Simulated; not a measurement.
Pd: geometry relaxation (part 1 of 2)

System: Pd (P6₃/mmc, 2 atoms in the cell).
Method: DFT r2SCAN, scalar-relativistic, plane waves, PAW, no spin polarisation.

The structure was made by swapping elements on the sites of another compound; it need not be a known phase. It belongs to a series of runs on one base structure; here: Ag -> Pd on all its sites, cell and atoms relaxed. Figures and captions count atoms from 1; the log counts them from 0 in places.

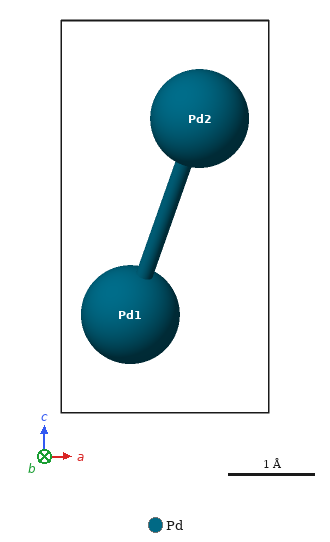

**Figure 1.** The structure as given in the input (ball-and-stick view of the cell of the calculation, along the b axis; atoms are numbered from 1 in the order of the input). An atom can appear more than once, as a periodic image. Near neighbours in the periodic cell (some may lie outside the picture): Pd has 12 Pd at 2.82 Å.

## The input
```yaml
crystal:
  lattice:
    - [2.8213959969, 0.0, 0.0]
    - [-1.4106979984, 2.4434006074, 0.0]
    - [0.0, 0.0, 4.6130114292]
  atoms:
    - { symbol: Pd, position: [0.3333333333, 0.6666666667, 0.25] }
    - { symbol: Pd, position: [0.6666666667, 0.3333333333, 0.75] }
basis:
  ecutwfc: 500
kpoints:
  mp_grid: { grid: [12, 12, 4] }
hamiltonian:
  xc: r2scan
scf:
  occupations: { method: gaussian, width: 0.1 }
output:
  forces: true
  stress: true
  eigenvalues: true
relax:
  adjacent_minimum: "off"
  f_tol: 0.05
  max_steps: 60
  cell: { stress_tol: 0.5 }
```

Hardware: 1 thread of AMD EPYC (Zen 3), 32 GiB of memory available, shared host.

Command:
```bash
dft run input.yaml --threads 1 --pin off --max-ram 2560MiB --backend cpu --events-out ev --progress --plain --runs-dir out
```

## Output
```
Engine: dft, x86_64-unknown-linux-gnu
Pseudopotentials: kind: paw
Pseudopotential: Pd, paw, valence charge 18, recommended cutoff 500 eV (meta_gga), Pd.paw
Functional definition: r2SCAN
  parameter k0 = 0.174
  parameter k1 = 0.065
  parameter a1 = 4.9479
  exchange = r2scan_x(k0 = k0, k1 = k1, a1 = a1)
  correlation = r2scan_c
Crystal: 2 atoms, lattice volume = 31.801 Å³
Basis set: ecut = 500 eV, 785 PW (Γ), exchange–correlation on 96×96×144 points (64 copies of the dense FFT grid, shifted against one another)
Bands: 22, of which v1, the nominal top of the filled ones, is band 18 counted from 1 (17 counted from 0)
Symmetry: 24 space group operations
Space group: P63/mmc (ITA 194), of the structure as read, at distance tolerance 3.2e-5 Å
k-points: 57 of 576
Non-local potential: Pd, projectors of the file, l = 0: 2, l = 1: 2, l = 2: 2, l = 3: 1
PAW form: soft (Blöchl's): semilocal exchange-correlation on the pseudo side does not see the compensation charge
PAW frozen core: Pd, regenerated for the run's functional (the file was generated under x = pbe(κ = 0.804, μ = 0.2195149727645171), c = pbe(β = 0.06672455060314922))
PAW one-centre angular grid: Pd, 590 points (default); XC on 160 Gauss nodes
Initial density: superposition of atomic densities (neutral atoms: chi_scale 0, normalization atom), corrected by the library's trained network
Initial wavefunctions: pseudopotential atomic-orbital guess
Functional: x = r2scan, c = r2scan; τ floored in thin density (d = 2e-4 eV/Å³)
SCF iter   1: F=—  HF=-13971.332885 eV  |F-HF|=—  |Δ(HF+E_count)|=         —  Δρ=2.01e-2  dr2=9.78e-2  dr2_τ=1.51e-2  ethr=1.77e-3  ⟨swp⟩=5.0  Hψ=5137  notcnv=0
preconditioner: auto → Kerker (q_TF=auto, 2.785 Å⁻¹)  [metal: Δε(μ)=0.001 eV  Ē_g=9.435 eV  σ=0.100 eV  W_gap=0.01  n_scr=10 (ndim 8)  ℏωp=29.4 eV  f_vac=0.000  D(μ)=7.28/eV (n_scr^D=134)]
SCF iter   2: F=—  HF=-13971.348796 eV  |F-HF|=—  |Δ(HF+E_count)|=   1.59e-2  Δρ=8.49e-3  dr2=7.69e-3  dr2_τ=2.18e-3  ethr=2.72e-4  ⟨swp⟩=1.8  Hψ=1914  notcnv=0
SCF iter   3: F=—  HF=-13971.351345 eV  |F-HF|=—  |Δ(HF+E_count)|=   2.55e-3  Δρ=4.11e-3  dr2=3.63e-3  dr2_τ=1.74e-4  ethr=2.14e-5  ⟨swp⟩=1.9  Hψ=1916  notcnv=0
SCF iter   4: F=—  HF=-13971.351188 eV  |F-HF|=—  |Δ(HF+E_count)|=   1.58e-4  Δρ=7.97e-4  dr2=2.07e-4  dr2_τ=7.14e-6  ethr=1.01e-5  ⟨swp⟩=2.2  Hψ=1842  notcnv=0
SCF iter   5: F=—  HF=-13971.351268 eV  |F-HF|=—  |Δ(HF+E_count)|=   8.02e-5  Δρ=2.37e-4  dr2=1.02e-5  dr2_τ=8.69e-7  ethr=5.75e-7  ⟨swp⟩=2.2  Hψ=2021  notcnv=0
SCF iter   6: F=—  HF=-13971.351278 eV  |F-HF|=—  |Δ(HF+E_count)|=   1.03e-5  Δρ=7.22e-5  dr2=1.32e-6  dr2_τ=4.86e-8  ethr=2.83e-8  ⟨swp⟩=2.0  Hψ=1715  notcnv=0
SCF iter   7: F=—  HF=-13971.351279 eV  |F-HF|=—  |Δ(HF+E_count)|=   1.31e-6  Δρ=2.07e-5  dr2=1.13e-7  dr2_τ=2.90e-9  ethr=3.67e-9  ⟨swp⟩=2.1  Hψ=1760  notcnv=0
SCF iter   8: F=-13971.351280 eV  HF=-13971.351280 eV  |F-HF|=3.49e-9  |Δ(HF+E_count)|=   1.40e-7  Δρ=3.56e-6  dr2=1.97e-9  dr2_τ=2.50e-10  ethr=2.78e-10  ⟨swp⟩=5.0  Hψ=4870  notcnv=0
SCF 1 converged in 8 iterations: F = -13971.351280 eV  dr2 = 1.97e-9
  greatest PAW one-centre occupation: 1.003 electrons in one spin orbital (limit 2), on the Pd atom at site 1 (counted from 0), in its partial waves of l = 0
relax step   1: F+E_penalty+E_count = -13971.35127958 eV  Δ(F+E_penalty+E_count) = +0.000e0 eV  max|allowed force component| = 1.388e-17 eV/Å  Δτ_max = 0.0000 Å  P = -9.036 GPa  Ω = 31.801 Å³  (8 SCF iters, dr2 threshold 1.00e-7 eV, accepted)
Crystal: 2 atoms, lattice volume = 28.195 Å³
Basis set: ecut = 500 eV, 701 PW (Γ), exchange–correlation on 96×96×144 points (64 copies of the dense FFT grid, shifted against one another)
Initial density: handed on by an earlier stage of this run
Initial wavefunctions: those handed on with the density
iter 1 solved again at ethr=2.46e-4 eV; its pass at ethr=3.10e-3 eV (dr2=8.86e-2 eV) is discarded
SCF iter   1: F=—  HF=-13970.569646 eV  |F-HF|=—  |Δ(HF+E_count)|=         —  Δρ=1.85e-2  dr2=8.83e-2  dr2_τ=6.30e-1  ethr=2.46e-4  ⟨swp⟩=1.0  Hψ=6365  notcnv=0
preconditioner: auto → Kerker (q_TF=auto, 2.842 Å⁻¹)  [metal: Δε(μ)=0.009 eV  Ē_g=10.483 eV  σ=0.100 eV  W_gap=0.05  n_scr=10 (ndim 8)  ℏωp=31.3 eV  f_vac=0.000  D(μ)=6.15/eV (n_scr^D=134)]
SCF iter   2: F=—  HF=-13971.340220 eV  |F-HF|=—  |Δ(HF+E_count)|=   7.71e-1  Δρ=6.70e-3  dr2=5.13e-3  dr2_τ=2.23e-3  ethr=2.45e-4  ⟨swp⟩=2.0  Hψ=2247  notcnv=0
SCF iter   3: F=—  HF=-13971.342211 eV  |F-HF|=—  |Δ(HF+E_count)|=   1.99e-3  Δρ=3.35e-3  dr2=1.16e-3  dr2_τ=1.81e-4  ethr=1.42e-5  ⟨swp⟩=1.5  Hψ=1947  notcnv=0
SCF iter   4: F=—  HF=-13971.343429 eV  |F-HF|=—  |Δ(HF+E_count)|=   1.22e-3  Δρ=9.83e-4  dr2=2.86e-4  dr2_τ=6.82e-6  ethr=3.23e-6  ⟨swp⟩=2.9  Hψ=2587  notcnv=0
SCF iter   5: F=—  HF=-13971.343495 eV  |F-HF|=—  |Δ(HF+E_count)|=   6.54e-5  Δρ=5.10e-4  dr2=7.65e-5  dr2_τ=2.19e-6  ethr=7.94e-7  ⟨swp⟩=2.2  Hψ=1825  notcnv=0
SCF iter   6: F=—  HF=-13971.343491 eV  |F-HF|=—  |Δ(HF+E_count)|=   3.61e-6  Δρ=5.08e-5  dr2=6.50e-7  dr2_τ=2.75e-8  ethr=2.13e-7  ⟨swp⟩=2.0  Hψ=1837  notcnv=0
SCF iter   7: F=—  HF=-13971.343492 eV  |F-HF|=—  |Δ(HF+E_count)|=   9.36e-7  Δρ=4.99e-5  dr2=6.91e-7  dr2_τ=2.37e-8  ethr=5.56e-10  ⟨swp⟩=6.1  Hψ=5329  notcnv=0
SCF iter   8: F=-13971.343492 eV  HF=-13971.343492 eV  |F-HF|=2.44e-8  |Δ(HF+E_count)|=   6.31e-8  Δρ=1.33e-5  dr2=4.79e-8  dr2_τ=1.38e-9  ethr=5.56e-10  ⟨swp⟩=2.6  Hψ=4354  notcnv=0
SCF 2 converged in 8 iterations: F = -13971.343492 eV  dr2 = 4.79e-8
relax step   2: F+E_penalty+E_count = -13971.34349216 eV  Δ(F+E_penalty+E_count) = +7.787e-3 eV  max|allowed force component| = 5.089e-17 eV/Å  Δτ_max = 0.0000 Å  P = +13.544 GPa  Ω = 28.195 Å³  energy of the carried Pulay correction = +6.486e-3 eV  (8 SCF iters, dr2 threshold 2.00e-7 eV, rejected (line search))
Crystal: 2 atoms, lattice volume = 30.239 Å³
Basis set: ecut = 500 eV, 761 PW (Γ), exchange–correlation on 96×96×144 points (64 copies of the dense FFT grid, shifted against one another)
iter 1 solved again at ethr=1.60e-4 eV; its pass at ethr=3.10e-3 eV (dr2=5.75e-2 eV) is discarded
SCF iter   1: F=—  HF=-13971.131828 eV  |F-HF|=—  |Δ(HF+E_count)|=         —  Δρ=1.37e-2  dr2=5.78e-2  dr2_τ=2.26e-1  ethr=1.60e-4  ⟨swp⟩=1.0  Hψ=6959  notcnv=0
preconditioner: auto → Kerker (q_TF=auto, 2.809 Å⁻¹)  [metal: Δε(μ)=0.011 eV  Ē_g=9.817 eV  σ=0.100 eV  W_gap=0.06  n_scr=10 (ndim 8)  ℏωp=30.2 eV  f_vac=0.000  D(μ)=6.77/eV (n_scr^D=134)]
SCF iter   2: F=—  HF=-13971.410043 eV  |F-HF|=—  |Δ(HF+E_count)|=   2.78e-1  Δρ=7.40e-3  dr2=1.02e-2  dr2_τ=2.72e-3  ethr=1.60e-4  ⟨swp⟩=2.0  Hψ=2300  notcnv=0
SCF iter   3: F=—  HF=-13971.409315 eV  |F-HF|=—  |Δ(HF+E_count)|=   7.29e-4  Δρ=3.50e-3  dr2=1.75e-3  dr2_τ=2.18e-4  ethr=2.84e-5  ⟨swp⟩=1.7  Hψ=1711  notcnv=0
SCF iter   4: F=—  HF=-13971.409937 eV  |F-HF|=—  |Δ(HF+E_count)|=   6.23e-4  Δρ=1.58e-3  dr2=7.70e-4  dr2_τ=2.94e-5  ethr=4.85e-6  ⟨swp⟩=2.0  Hψ=2184  notcnv=0
SCF iter   5: F=—  HF=-13971.409849 eV  |F-HF|=—  |Δ(HF+E_count)|=   8.84e-5  Δρ=9.25e-4  dr2=2.63e-4  dr2_τ=6.88e-6  ethr=2.14e-6  ⟨swp⟩=1.0  Hψ=1254  notcnv=0
SCF iter   6: F=—  HF=-13971.409807 eV  |F-HF|=—  |Δ(HF+E_count)|=   4.18e-5  Δρ=3.37e-4  dr2=3.37e-5  dr2_τ=8.96e-7  ethr=7.31e-7  ⟨swp⟩=2.7  Hψ=1874  notcnv=0
SCF iter   7: F=—  HF=-13971.409800 eV  |F-HF|=—  |Δ(HF+E_count)|=   7.28e-6  Δρ=9.72e-5  dr2=2.71e-6  dr2_τ=9.14e-8  ethr=9.36e-8  ⟨swp⟩=2.5  Hψ=1982  notcnv=0
SCF iter   8: F=—  HF=-13971.409795 eV  |F-HF|=—  |Δ(HF+E_count)|=   4.74e-6  Δρ=3.58e-5  dr2=3.71e-7  dr2_τ=1.51e-8  ethr=7.53e-9  ⟨swp⟩=2.3  Hψ=1925  notcnv=0
SCF iter   9: F=—  HF=-13971.409795 eV  |F-HF|=—  |Δ(HF+E_count)|=   8.91e-8  Δρ=7.12e-6  dr2=1.43e-8  dr2_τ=6.42e-10  ethr=1.03e-9  ⟨swp⟩=2.5  Hψ=2026  notcnv=0
SCF iter  10: F=-13971.409795 eV  HF=-13971.409795 eV  |F-HF|=1.46e-11  |Δ(HF+E_count)|=   2.99e-9  Δρ=5.51e-7  dr2=7.40e-11  dr2_τ=1.53e-12  ethr=5.56e-12  ⟨swp⟩=2.5  Hψ=4629  notcnv=0
SCF 3 converged in 10 iterations: F = -13971.409795 eV  dr2 = 7.40e-11
relax step   3: F+E_penalty+E_count = -13971.40979495 eV  Δ(F+E_penalty+E_count) = -5.852e-2 eV  max|allowed force component| = 4.395e-17 eV/Å  Δτ_max = 0.0000 Å  P = -1.381 GPa  Ω = 30.239 Å³  energy of the carried Pulay correction = +2.719e-3 eV  (10 SCF iters, accepted)
Crystal: 2 atoms, lattice volume = 29.943 Å³
Basis set: ecut = 500 eV, 749 PW (Γ), exchange–correlation on 96×96×144 points (64 copies of the dense FFT grid, shifted against one another)
iter 1 solved again at ethr=4.59e-6 eV; its pass at ethr=3.10e-3 eV (dr2=1.65e-3 eV) is discarded
SCF iter   1: F=—  HF=-13971.403974 eV  |F-HF|=—  |Δ(HF+E_count)|=         —  Δρ=2.97e-3  dr2=1.48e-3  dr2_τ=5.66e-3  ethr=4.59e-6  ⟨swp⟩=1.1  Hψ=6062  notcnv=0
preconditioner: auto → Kerker (q_TF=auto, 2.813 Å⁻¹)  [metal: Δε(μ)=0.004 eV  Ē_g=9.877 eV  σ=0.100 eV  W_gap=0.02  n_scr=10 (ndim 8)  ℏωp=30.3 eV  f_vac=0.000  D(μ)=6.45/eV (n_scr^D=134)]
SCF iter   2: F=—  HF=-13971.412164 eV  |F-HF|=—  |Δ(HF+E_count)|=   8.19e-3  Δρ=1.24e-3  dr2=2.27e-4  dr2_τ=5.03e-5  ethr=4.11e-6  ⟨swp⟩=2.0  Hψ=2033  notcnv=0
SCF iter   3: F=—  HF=-13971.412147 eV  |F-HF|=—  |Δ(HF+E_count)|=   1.70e-5  Δρ=5.83e-4  dr2=4.02e-5  dr2_τ=3.70e-6  ethr=6.31e-7  ⟨swp⟩=2.5  Hψ=1908  notcnv=0
SCF iter   4: F=—  HF=-13971.412156 eV  |F-HF|=—  |Δ(HF+E_count)|=   9.21e-6  Δρ=1.42e-4  dr2=4.35e-6  dr2_τ=2.12e-7  ethr=1.12e-7  ⟨swp⟩=2.8  Hψ=2429  notcnv=0
SCF iter   5: F=—  HF=-13971.412157 eV  |F-HF|=—  |Δ(HF+E_count)|=   9.67e-7  Δρ=3.74e-5  dr2=4.79e-7  dr2_τ=1.14e-8  ethr=1.21e-8  ⟨swp⟩=2.7  Hψ=1858  notcnv=0
SCF iter   6: F=-13971.412157 eV  HF=-13971.412157 eV  |F-HF|=1.02e-8  |Δ(HF+E_count)|=   1.32e-7  Δρ=1.00e-5  dr2=2.62e-8  dr2_τ=9.90e-10  ethr=5.56e-10  ⟨swp⟩=4.8  Hψ=4799  notcnv=0
SCF 4 converged in 6 iterations: F = -13971.412157 eV  dr2 = 2.62e-8
relax step   4: F+E_penalty+E_count = -13971.41215697 eV  Δ(F+E_penalty+E_count) = -2.362e-3 eV  max|allowed force component| = 9.252e-18 eV/Å  Δτ_max = 0.0000 Å  P = +0.407 GPa  Ω = 29.943 Å³  energy of the carried Pulay correction = +3.251e-3 eV  (6 SCF iters, dr2 threshold 2.00e-7 eV, accepted)
Crystal: 2 atoms, lattice volume = 29.985 Å³
iter 1 solved again at ethr=1.58e-7 eV; its pass at ethr=3.10e-3 eV (dr2=5.70e-5 eV) is discarded
SCF iter   1: F=—  HF=-13971.411963 eV  |F-HF|=—  |Δ(HF+E_count)|=         —  Δρ=6.73e-4  dr2=4.63e-5  dr2_τ=2.29e-4  ethr=1.58e-7  ⟨swp⟩=2.0  Hψ=5903  notcnv=0
preconditioner: auto → Kerker (q_TF=auto, 2.813 Å⁻¹)  [metal: Δε(μ)=0.004 eV  Ē_g=9.882 eV  σ=0.100 eV  W_gap=0.02  n_scr=10 (ndim 8)  ℏωp=30.3 eV  f_vac=0.000  D(μ)=6.46/eV (n_scr^D=134)]
SCF iter   2: F=—  HF=-13971.412283 eV  |F-HF|=—  |Δ(HF+E_count)|=   3.21e-4  Δρ=2.71e-4  dr2=9.51e-6  dr2_τ=1.20e-6  ethr=1.29e-7  ⟨swp⟩=2.0  Hψ=2192  notcnv=0
SCF iter   3: F=—  HF=-13971.412282 eV  |F-HF|=—  |Δ(HF+E_count)|=   1.13e-6  Δρ=1.12e-4  dr2=1.52e-6  dr2_τ=1.65e-7  ethr=2.64e-8  ⟨swp⟩=2.2  Hψ=1937  notcnv=0
SCF iter   4: F=-13971.412282 eV  HF=-13971.412282 eV  |F-HF|=5.82e-8  |Δ(HF+E_count)|=   1.80e-7  Δρ=3.30e-5  dr2=1.47e-7  dr2_τ=1.64e-8  ethr=5.56e-10  ⟨swp⟩=2.6  Hψ=4471  notcnv=0
SCF 5 converged in 4 iterations: F = -13971.412282 eV  dr2 = 1.47e-7
relax step   5: F+E_penalty+E_count = -13971.41228247 eV  Δ(F+E_penalty+E_count) = -1.255e-4 eV  max|allowed force component| = 1.619e-17 eV/Å  Δτ_max = 0.0000 Å  P = +0.161 GPa  Ω = 29.985 Å³  energy of the carried Pulay correction = +3.178e-3 eV  (4 SCF iters, dr2 threshold 2.00e-7 eV, accepted)
Initial wavefunctions: pseudopotential atomic-orbital guess (no wavefunctions were taken with the density)
iter 1 solved again at ethr=8.66e-9 eV; its pass at ethr=3.10e-3 eV (dr2=3.12e-6 eV) is discarded
```
